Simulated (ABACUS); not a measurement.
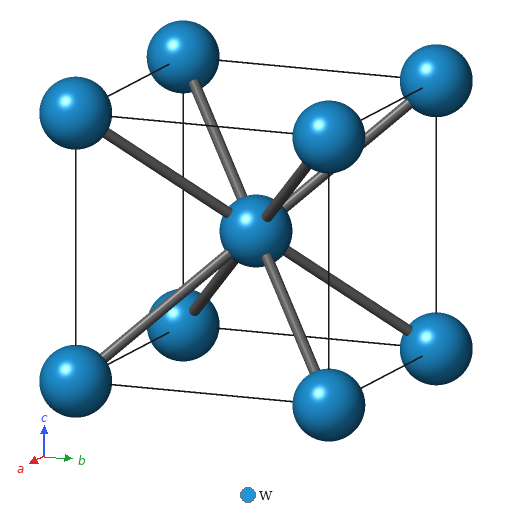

System: W, space group Im-3m (No. 229). The picture shows the conventional cell.

Structure:
```
W
1.0
    -1.58234    1.58234    1.58234
     1.58234   -1.58234    1.58234
     1.58234    1.58234   -1.58234
W
1
Cartesian
  0.0000 0.0000 0.0000
```

Computed with ABACUS 3.10.1: DFT in plane waves or numerical atomic orbitals with pseudopotentials, spinors without magnetism; energies at scaled volumes of the given cell, shape and fractions fixed, counted from the fit's minimum, third-order Birch-Murnaghan fit. Level: PBE, spin-orbit coupling, no spin polarisation.

- k mesh: 8×8×8
- occupations: Fermi–Dirac
- smearing width: 0.05 eV
- potentials: PseudoDojo NC FR 0.4 PBE stringent
- wave cutoff: 1361 eV
- density cutoff: 5442 eV
- program settings: basis DZP

Predict the energy and pressure against volume. The volume takes the values 14.90, 15.53, 16.16, 16.80 Å³/atom.

A third-order Birch–Murnaghan fit gives V0 = 16.10 Å³/atom, B0 = 320 GPa and B′ = 4.4. The energy is 103 meV/atom at volume 14.90 Å³/atom and 28 meV/atom at 16.80 Å³/atom; the lowest computed point is at volume 16.16 Å³/atom (0 meV/atom). The pressure falls from 29.39 GPa at volume 14.90 Å³/atom to −12.34 GPa at 16.80 Å³/atom, and changes sign near 16.10 Å³/atom.

| volume (Å³/atom) | energy (meV/atom) | pressure (GPa) |
| --- | --- | --- |
| 14.90 | 103 | 29.39 |
| 15.53 | 21 | 12.46 |
| 16.16 | 0 | −1.31 |
| 16.80 | 28 | −12.34 |

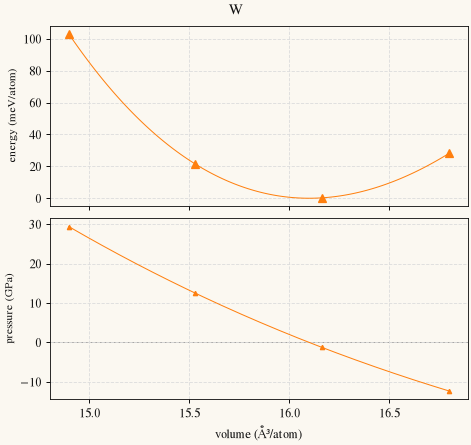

Note: coarse k mesh; home made orbitals.

Run times: 5 timed runs behind this (PBE equation of state with spin-orbit coupling) took 48 s to 3.6 min of wall time each (median 58 s), on 4 MPI ranks of Intel Xeon Platinum 8259CL (Skylake/Cascade Lake). Launch command: `OMP_NUM_THREADS=1 mpirun -np 4 abacus > log`. The hosts were shared, so the times are rough.
